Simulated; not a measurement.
# Phonon dispersion of TlBi₂

TlBi₂ in the hexagonal space group P6/mmm, a = 5.558 Å and c = 3.319 Å. The plot shows phonons computed with LDA by density-functional perturbation theory on 2 × 2 × 4 wavevectors (a plane-wave cutoff of 420 eV and 10 × 10 × 12 k-points), at the computed lattice constants. The density of states is smoothed a little.

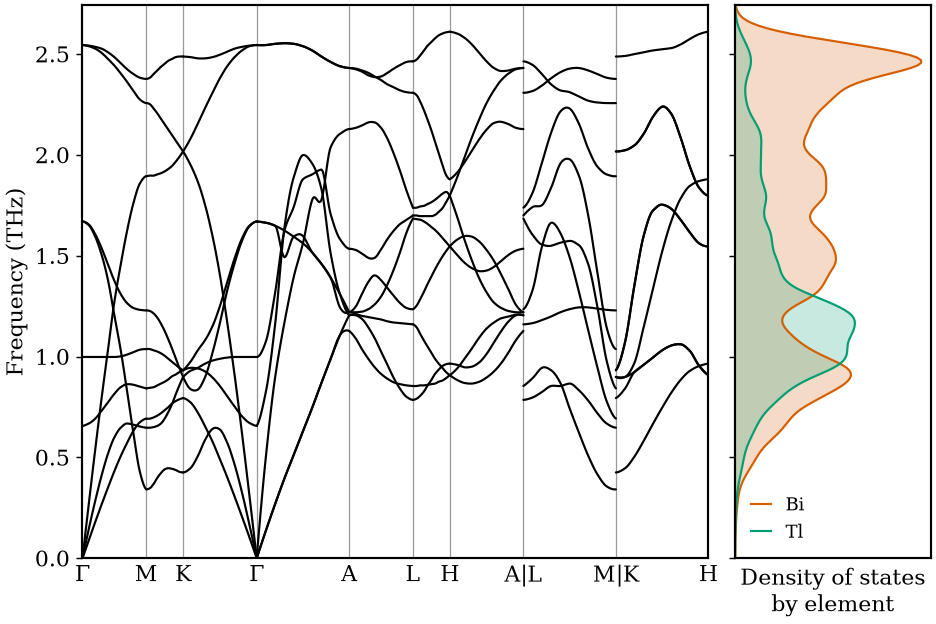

The primitive cell holds three atoms, which makes nine branches: three acoustic ones and six optical ones. The top of the dispersion is 2.61 THz, reached at H. Half of the modes lie below 1.47 THz. Next to Γ, towards M, the slopes of the three acoustic branches are 0.9, 1.4 and 2.6 km/s; these are the speeds of sound in that direction. With these modes the heat capacity at 300 K is 99 % of the Dulong–Petit value.

Cost of the run (DFPT phonons, LDA, TlBi2, 3 atoms, k-mesh 10×10×12, cutoff 420 eV, q-mesh 2×2×4): 5.4 s of wall time on 1 × NVIDIA GB200 with 16 threads of Arm Neoverse V2, shared host.
